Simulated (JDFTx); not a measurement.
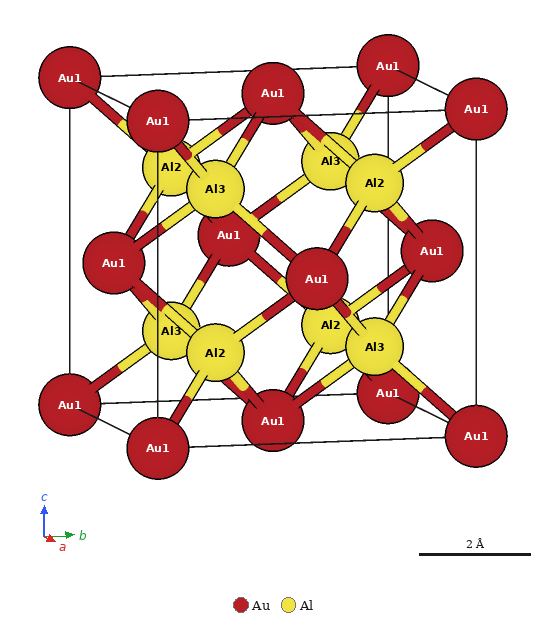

Figure 1. The structure (ball-and-stick view of the cell 4 times as large as that of the calculation, set on its symmetry axes, seen slightly off an axis; atoms are numbered from 1 in the order of the input).

## Run report: Al2Au, band-structure run

The run: band-structure run of Al2Au (Fm-3m, 3 atoms in the cell). Method and program: Kohn-Sham DFT of a periodic cell, PBE, PseudoDojo-SR-PBE-0.4.1-standard, no spin polarisation (JDFTx 1.7.0 (patched build)).

The structure derives from an entry of the Crystallography Open Database.

**Input**
```
lattice \
    0.0000000000     3.0000000000     3.0000000000 \
    3.0000000000     0.0000000000     3.0000000000 \
    3.0000000000     3.0000000000     0.0000000000
latt-scale 1.889726124626 1.889726124626 1.889726124626
coords-type Lattice
ion Au     0.0000000000     0.0000000000     0.0000000000 1
ion Al     0.7500000000     0.7500000000     0.7500000000 1
ion Al     0.2500000000     0.2500000000     0.2500000000 1

ion-species pseudo/Au.upf
ion-species pseudo/Al.upf
elec-cutoff 38 304
elec-ex-corr gga-PBE
elec-smearing Fermi 0.0018374661
elec-n-bands 19
electronic-minimize nIterations 30 energyDiffThreshold 1e-06
davidson-band-ratio 1.3
forces-output-coords Cartesian
include path.kpoints
symmetries none
fix-electron-density run.$VAR

dump-name bands.$VAR
dump End Ecomponents EigStats BandEigs Kpoints Forces
```

**File path.kpoints**
```
kpoint +0.0000000000 +0.0000000000 +0.0000000000 0.020000000000
kpoint +0.0714285714 +0.0000000000 +0.0714285714 0.020000000000
kpoint +0.1428571429 +0.0000000000 +0.1428571429 0.020000000000
kpoint +0.2142857143 +0.0000000000 +0.2142857143 0.020000000000
kpoint +0.2857142857 +0.0000000000 +0.2857142857 0.020000000000
kpoint +0.3571428571 +0.0000000000 +0.3571428571 0.020000000000
kpoint +0.4285714286 +0.0000000000 +0.4285714286 0.020000000000
kpoint +0.5000000000 +0.0000000000 +0.5000000000 0.020000000000
kpoint +0.5000000000 +0.0833333333 +0.5833333333 0.020000000000
kpoint +0.5000000000 +0.1666666667 +0.6666666667 0.020000000000
kpoint +0.5000000000 +0.2500000000 +0.7500000000 0.020000000000
kpoint +0.4375000000 +0.3125000000 +0.7500000000 0.020000000000
kpoint +0.3750000000 +0.3750000000 +0.7500000000 0.020000000000
kpoint +0.3281250000 +0.3281250000 +0.6562500000 0.020000000000
kpoint +0.2812500000 +0.2812500000 +0.5625000000 0.020000000000
kpoint +0.2343750000 +0.2343750000 +0.4687500000 0.020000000000
kpoint +0.1875000000 +0.1875000000 +0.3750000000 0.020000000000
kpoint +0.1406250000 +0.1406250000 +0.2812500000 0.020000000000
kpoint +0.0937500000 +0.0937500000 +0.1875000000 0.020000000000
kpoint +0.0468750000 +0.0468750000 +0.0937500000 0.020000000000
kpoint +0.0000000000 +0.0000000000 +0.0000000000 0.020000000000
kpoint +0.0833333333 +0.0833333333 +0.0833333333 0.020000000000
kpoint +0.1666666667 +0.1666666667 +0.1666666667 0.020000000000
kpoint +0.2500000000 +0.2500000000 +0.2500000000 0.020000000000
kpoint +0.3333333333 +0.3333333333 +0.3333333333 0.020000000000
kpoint +0.4166666667 +0.4166666667 +0.4166666667 0.020000000000
kpoint +0.5000000000 +0.5000000000 +0.5000000000 0.020000000000
kpoint +0.5250000000 +0.4500000000 +0.5250000000 0.020000000000
kpoint +0.5500000000 +0.4000000000 +0.5500000000 0.020000000000
kpoint +0.5750000000 +0.3500000000 +0.5750000000 0.020000000000
kpoint +0.6000000000 +0.3000000000 +0.6000000000 0.020000000000
kpoint +0.6250000000 +0.2500000000 +0.6250000000 0.020000000000
kpoint +0.5625000000 +0.2500000000 +0.6875000000 0.020000000000
kpoint +0.5000000000 +0.2500000000 +0.7500000000 0.020000000000
kpoint +0.5000000000 +0.2916666667 +0.7083333333 0.020000000000
kpoint +0.5000000000 +0.3333333333 +0.6666666667 0.020000000000
kpoint +0.5000000000 +0.3750000000 +0.6250000000 0.020000000000
kpoint +0.5000000000 +0.4166666667 +0.5833333333 0.020000000000
kpoint +0.5000000000 +0.4583333333 +0.5416666667 0.020000000000
kpoint +0.5000000000 +0.5000000000 +0.5000000000 0.020000000000
kpoint +0.4791666667 +0.4791666667 +0.5416666667 0.020000000000
kpoint +0.4583333333 +0.4583333333 +0.5833333333 0.020000000000
kpoint +0.4375000000 +0.4375000000 +0.6250000000 0.020000000000
kpoint +0.4166666667 +0.4166666667 +0.6666666667 0.020000000000
kpoint +0.3958333333 +0.3958333333 +0.7083333333 0.020000000000
kpoint +0.3750000000 +0.3750000000 +0.7500000000 0.020000000000
kpoint +0.6250000000 +0.2500000000 +0.6250000000 0.020000000000
kpoint +0.5833333333 +0.1666666667 +0.5833333333 0.020000000000
kpoint +0.5416666667 +0.0833333333 +0.5416666667 0.020000000000
kpoint +0.5000000000 +0.0000000000 +0.5000000000 0.020000000000
```

Command:
```bash
jdftx -c 1 -i bands.in -o bands.out
```

**What the program printed**
```
*************** JDFTx 1.7.0 (patched build) ***************

Input parsed successfully to the following command list (including defaults):

basis kpoint-dependent
coords-type Lattice
core-overlap-check vector
coulomb-interaction Periodic
davidson-band-ratio 1.3
dump End Forces BandEigs EigStats Ecomponents Kpoints
dump-name bands.$VAR
elec-cutoff 38 304
elec-eigen-algo Davidson
elec-ex-corr gga-PBE
elec-n-bands 19 1
elec-smearing Fermi 0.00183747
electronic-minimize  \
	dirUpdateScheme      FletcherReeves \
	linminMethod         DirUpdateRecommended \
	nIterations          30 \
	history              15 \
	knormThreshold       0 \
	maxThreshold         no \
	energyDiffThreshold  1e-06 \
	nEnergyDiff          2 \
	convergeAll          no \
	alphaTstart          1 \
	alphaTmin            1e-10 \
	updateTestStepSize   yes \
	alphaTreduceFactor   0.1 \
	alphaTincreaseFactor 3 \
	nAlphaAdjustMax      3 \
	wolfeEnergy          0.0001 \
	wolfeGradient        0.9 \
	abortOnFailedStep    no \
	fdTest               no
exchange-regularization WignerSeitzTruncated
fix-electron-density run.$VAR
fluid None
fluid-ex-corr lda-TF lda-PZ
fluid-gummel-loop 10 1.000000e-05
fluid-minimize  \
	dirUpdateScheme      PolakRibiere \
	linminMethod         DirUpdateRecommended \
	nIterations          100 \
	history              15 \
	knormThreshold       0 \
	maxThreshold         no \
	energyDiffThreshold  0 \
	nEnergyDiff          2 \
	convergeAll          no \
	alphaTstart          1 \
	alphaTmin            1e-10 \
	updateTestStepSize   yes \
	alphaTreduceFactor   0.1 \
	alphaTincreaseFactor 3 \
	nAlphaAdjustMax      3 \
	wolfeEnergy          0.0001 \
	wolfeGradient        0.9 \
	abortOnFailedStep    no \
	fdTest               no
fluid-solvent H2O 55.338 ScalarEOS \
	epsBulk 78.4 \
	pMol 0.92466 \
	epsInf 1.77 \
	Pvap 1.06736e-10 \
	sigmaBulk 4.62e-05 \
	Rvdw 2.61727 \
	Res 1.42 \
	tauNuc 343133 \
	poleEl 15 7 1
forces-output-coords Cartesian
ion Au   0.000000000000000   0.000000000000000   0.000000000000000 1
ion Al   0.750000000000000   0.750000000000000   0.750000000000000 1
ion Al   0.250000000000000   0.250000000000000   0.250000000000000 1
ion-species pseudo/Au.upf
ion-species pseudo/Al.upf
ion-width 0
ionic-minimize  \
	dirUpdateScheme      L-BFGS \
	linminMethod         DirUpdateRecommended \
	nIterations          0 \
	history              15 \
	knormThreshold       0.0001 \
	maxThreshold         no \
	energyDiffThreshold  1e-06 \
	nEnergyDiff          2 \
	convergeAll          no \
	alphaTstart          1 \
	alphaTmin            1e-10 \
	updateTestStepSize   yes \
	alphaTreduceFactor   0.1 \
	alphaTincreaseFactor 3 \
	nAlphaAdjustMax      3 \
	wolfeEnergy          0.0001 \
	wolfeGradient        0.9 \
	abortOnFailedStep    no \
	fdTest               no
kpoint   0.000000000000   0.000000000000   0.000000000000  0.02000000000000
kpoint   0.071428571400   0.000000000000   0.071428571400  0.02000000000000
kpoint   0.142857142900   0.000000000000   0.142857142900  0.02000000000000
kpoint   0.214285714300   0.000000000000   0.214285714300  0.02000000000000
kpoint   0.285714285700   0.000000000000   0.285714285700  0.02000000000000
kpoint   0.357142857100   0.000000000000   0.357142857100  0.02000000000000
kpoint   0.428571428600   0.000000000000   0.428571428600  0.02000000000000
kpoint   0.500000000000   0.000000000000   0.500000000000  0.02000000000000
kpoint   0.500000000000   0.083333333300   0.583333333300  0.02000000000000
kpoint   0.500000000000   0.166666666700   0.666666666700  0.02000000000000
kpoint   0.500000000000   0.250000000000   0.750000000000  0.02000000000000
kpoint   0.437500000000   0.312500000000   0.750000000000  0.02000000000000
kpoint   0.375000000000   0.375000000000   0.750000000000  0.02000000000000
kpoint   0.328125000000   0.328125000000   0.656250000000  0.02000000000000
kpoint   0.281250000000   0.281250000000   0.562500000000  0.02000000000000
kpoint   0.234375000000   0.234375000000   0.468750000000  0.02000000000000
kpoint   0.187500000000   0.187500000000   0.375000000000  0.02000000000000
kpoint   0.140625000000   0.140625000000   0.281250000000  0.02000000000000
kpoint   0.093750000000   0.093750000000   0.187500000000  0.02000000000000
kpoint   0.046875000000   0.046875000000   0.093750000000  0.02000000000000
kpoint   0.000000000000   0.000000000000   0.000000000000  0.02000000000000
kpoint   0.083333333300   0.083333333300   0.083333333300  0.02000000000000
kpoint   0.166666666700   0.166666666700   0.166666666700  0.02000000000000
kpoint   0.250000000000   0.250000000000   0.250000000000  0.02000000000000
kpoint   0.333333333300   0.333333333300   0.333333333300  0.02000000000000
kpoint   0.416666666700   0.416666666700   0.416666666700  0.02000000000000
kpoint   0.500000000000   0.500000000000   0.500000000000  0.02000000000000
kpoint   0.525000000000   0.450000000000   0.525000000000  0.02000000000000
kpoint   0.550000000000   0.400000000000   0.550000000000  0.02000000000000
kpoint   0.575000000000   0.350000000000   0.575000000000  0.02000000000000
kpoint   0.600000000000   0.300000000000   0.600000000000  0.02000000000000
kpoint   0.625000000000   0.250000000000   0.625000000000  0.02000000000000
kpoint   0.562500000000   0.250000000000   0.687500000000  0.02000000000000
kpoint   0.500000000000   0.250000000000   0.750000000000  0.02000000000000
kpoint   0.500000000000   0.291666666700   0.708333333300  0.02000000000000
kpoint   0.500000000000   0.333333333300   0.666666666700  0.02000000000000
kpoint   0.500000000000   0.375000000000   0.625000000000  0.02000000000000
kpoint   0.500000000000   0.416666666700   0.583333333300  0.02000000000000
kpoint   0.500000000000   0.458333333300   0.541666666700  0.02000000000000
kpoint   0.500000000000   0.500000000000   0.500000000000  0.02000000000000
kpoint   0.479166666700   0.479166666700   0.541666666700  0.02000000000000
kpoint   0.458333333300   0.458333333300   0.583333333300  0.02000000000000
kpoint   0.437500000000   0.437500000000   0.625000000000  0.02000000000000
kpoint   0.416666666700   0.416666666700   0.666666666700  0.02000000000000
kpoint   0.395833333300   0.395833333300   0.708333333300  0.02000000000000
kpoint   0.375000000000   0.375000000000   0.750000000000  0.02000000000000
kpoint   0.625000000000   0.250000000000   0.625000000000  0.02000000000000
kpoint   0.583333333300   0.166666666700   0.583333333300  0.02000000000000
kpoint   0.541666666700   0.083333333300   0.541666666700  0.02000000000000
kpoint   0.500000000000   0.000000000000   0.500000000000  0.02000000000000
kpoint-folding 1 1 1
latt-move-scale 1 1 1
latt-scale 1.88973 1.88973 1.88973
lattice  \
	   0.000000000000000    3.000000000000000    3.000000000000000  \
	   3.000000000000000    0.000000000000000    3.000000000000000  \
	   3.000000000000000    3.000000000000000    0.000000000000000
lattice-minimize  \
	dirUpdateScheme      L-BFGS \
	linminMethod         DirUpdateRecommended \
	nIterations          0 \
	history              15 \
	knormThreshold       0 \
	maxThreshold         no \
	energyDiffThreshold  1e-06 \
	nEnergyDiff          2 \
	convergeAll          no \
	alphaTstart          1 \
	alphaTmin            1e-10 \
	updateTestStepSize   yes \
	alphaTreduceFactor   0.1 \
	alphaTincreaseFactor 3 \
	nAlphaAdjustMax      3 \
	wolfeEnergy          0.0001 \
	wolfeGradient        0.9 \
	abortOnFailedStep    no \
	fdTest               no
lcao-params -1 1e-06 0.00183747
pcm-variant GLSSA13
perturb-minimize  \
	nIterations            0 \
	algorithm              MINRES \
	residualTol            0.0001 \
	residualDiffThreshold  0.0001 \
	CGBypass               no \
	recomputeResidual      no
spintype no-spin
subspace-rotation-factor 1 yes
symmetries none
symmetry-threshold 0.0001

Applied RMS atom displacement 0 bohrs to make symmetries exact.

---------- Initializing the Grid ----------
R =
[            0      5.66918      5.66918  ]
[      5.66918            0      5.66918  ]
[      5.66918      5.66918            0  ]
unit cell volume = 364.41
G =
[  -0.554153   0.554153   0.554153  ]
[   0.554153  -0.554153   0.554153  ]
[   0.554153   0.554153  -0.554153  ]
Minimum fftbox size, Smin = [  64  64  64  ]
Chosen fftbox size, S = [  64  64  64  ]

---------- Initializing tighter grid for wavefunction operations ----------
R =
[            0      5.66918      5.66918  ]
[      5.66918            0      5.66918  ]
[      5.66918      5.66918            0  ]
unit cell volume = 364.41
G =
[  -0.554153   0.554153   0.554153  ]
[   0.554153  -0.554153   0.554153  ]
[   0.554153   0.554153  -0.554153  ]
Minimum fftbox size, Smin = [  48  48  48  ]
Chosen fftbox size, S = [  48  48  48  ]

---------- Exchange Correlation functional ----------
Initalized PBE GGA exchange.
Initalized PBE GGA correlation.

---------- Setting up pseudopotentials ----------
Width of ionic core gaussian charges (only for fluid interactions / plotting) set to 0

Reading pseudopotential file 'pseudo/Au.upf':
  'Au' pseudopotential, 'PBE' functional
  Generated using ONCVPSP code by D. R. Hamann
  19 valence electrons, 4 orbitals, 7 projectors, 1001 radial grid points, with lMax = 3
    5S    l: 0   occupation:  2.0   eigenvalue: -3.982491
    5P    l: 1   occupation:  6.0   eigenvalue: -2.196962
    5D    l: 2   occupation: 10.0   eigenvalue: -0.252734
    6S    l: 0   occupation:  1.0   eigenvalue: -0.211760
  Core radius for overlap checks: 1.57 bohrs.

Reading pseudopotential file 'pseudo/Al.upf':
  'Al' pseudopotential, 'PBE' functional
  Generated using ONCVPSP code by D. R. Hamann
  3 valence electrons, 2 orbitals, 6 projectors, 1001 radial grid points, with lMax = 2
    3S    l: 0   occupation:  2.0   eigenvalue: -0.284914
    3P    l: 1   occupation:  1.0   eigenvalue: -0.099668
  Core radius for overlap checks: 1.74 bohrs.

Initialized 2 species with 3 total atoms.

Folded 50 k-points by 1x1x1 to 50 k-points.

---------- Setting up k-points, bands, fillings ----------
No reducable k-points.
Computing the number of bands and number of electrons
Calculating initial fillings.
nElectrons:  25.000000   nBands: 19   nStates: 50

----- Setting up reduced wavefunction bases (one per k-point) -----
average nbasis = 4078.880 , ideal nbasis = 4077.179

---------- Setting up ewald sum ----------
Optimum gaussian width for ewald sums = 2.406590 bohr.
Real space sum over 1331 unit cells with max indices [  5  5  5  ]
Reciprocal space sum over 3375 terms with max indices [  7  7  7  ]

---------- Allocating electronic variables ----------
Reading n from file 'run.n' ... done
Initializing wave functions:  linear combination of atomic orbitals
Note: number of bands (19) exceeds available atomic orbitals (18)

----------- Band structure minimization -------------
Minimization will be done independently for each quantum number.

---- Minimization of quantum number:     0  [ +0.0000000 +0.0000000 +0.0000000 ]  0.040000000 ----
BandDavidson: Iter:   0  Eband: -0.075291426640481
BandDavidson: Iter:   1  Eband: -0.099309671358540  dEband: -2.401824e-02
BandDavidson: Iter:   2  Eband: -0.104309054416771  dEband: -4.999383e-03
BandDavidson: Iter:   3  Eband: -0.111146833994692  dEband: -6.837780e-03
[... 724 lines of inner loops ...]
BandDavidson: Iter:  10  Eband: -0.109898060491148  dEband: -1.304860e-06
BandDavidson: Iter:  11  Eband: -0.109898570780850  dEband: -5.102897e-07
BandDavidson: Converged (dEband<1.000000e-06)
	FillingsUpdate:  mu: +0.448747926  nElectrons: 25.000000
WARNING: these k-points are no uniform mesh, so that mu and the fillings of partly filled bands are only those of these points: take mu from the calculation that made the density or potential.

Dumping 'bands.eigStats' ...
	eMin: -3.529643 at state 1 ( [ +0.071429 +0.000000 +0.071429 ] spin 0 )
	HOMO: +0.444978 at state 24 ( [ +0.333333 +0.333333 +0.333333 ] spin 0 )
	mu  : +0.448748
	LUMO: +0.452403 at state 2 ( [ +0.142857 +0.000000 +0.142857 ] spin 0 )
	eMax: +0.824824 at state 10 ( [ +0.500000 +0.250000 -0.250000 ] spin 0 )
	HOMO-LUMO gap: +0.007424
	Optical gap  : +0.057475 at state 3 ( [ +0.214286 +0.000000 +0.214286 ] spin 0 )
Done!
```

**Key numbers**

| quantity | value |
| --- | --- |
| outcome | converged |
| space group (tolerance 0.01 Å) | Fm-3m (225) |
| electrons treated | 25 |
| Fermi energy of the self-consistent step | 11.277 eV |
| gap on the band path | 0.00 eV |
| hardware | 1 thread of Intel Xeon (Sapphire Rapids), 32 GiB of memory available, shared host |
| wall time | 45 s |
| peak memory | 0.14 GiB |

**Remarks**

Spin–orbit coupling is left out, which matters for Au.
